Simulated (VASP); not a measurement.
# Density of states of Ti₂PTe₂

Ti₂PTe₂ in the trigonal space group R3̄m, with a = 3.651 Å and c = 29.701 Å. An r²SCAN calculation by VASP (12 × 12 × 12 k-points). The cell was relaxed with r²SCAN. Zero is the Fermi level.

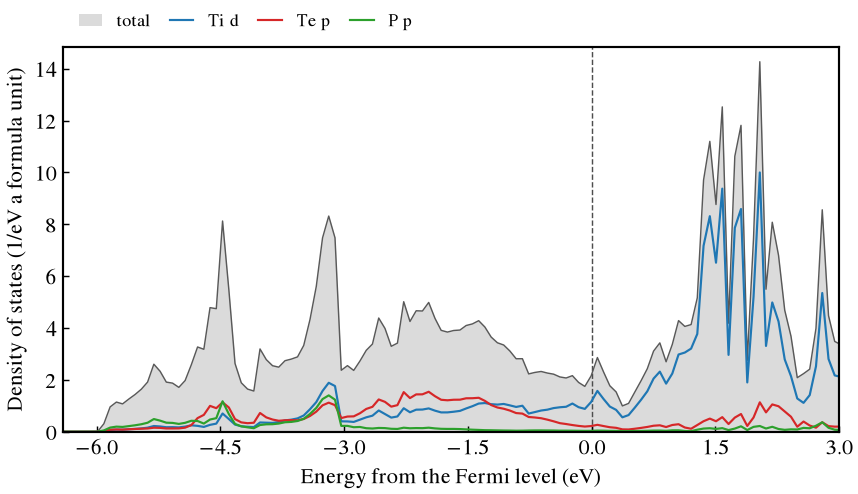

The density of states at the Fermi level is 2.2 per eV and formula unit; within 0.3 eV of it the states are mostly Ti d (about 55 %). The filled states reach without a break from zero down to about −5.9 eV and hold 19 electrons a formula unit. The uppermost eV alone is mainly Ti d (about 40 %). The run's other 22 electrons a formula unit lie deeper. The curves by orbital and the shares of the total count only what lies inside spheres round the atoms; the rest lies between them. The run leaves out spin–orbit coupling, which for Te splits and shifts bands noticeably. Ti₂PTe₂ is reported in other crystal structures too.

The run (VASP, SCF and DOS, r2SCAN, Ti2Te2P, 5 atoms, k-mesh 12×12×12, cutoff 400 eV) took 3.6 min on 4 MPI ranks of Intel Xeon 6975P-C (Granite Rapids), shared host.
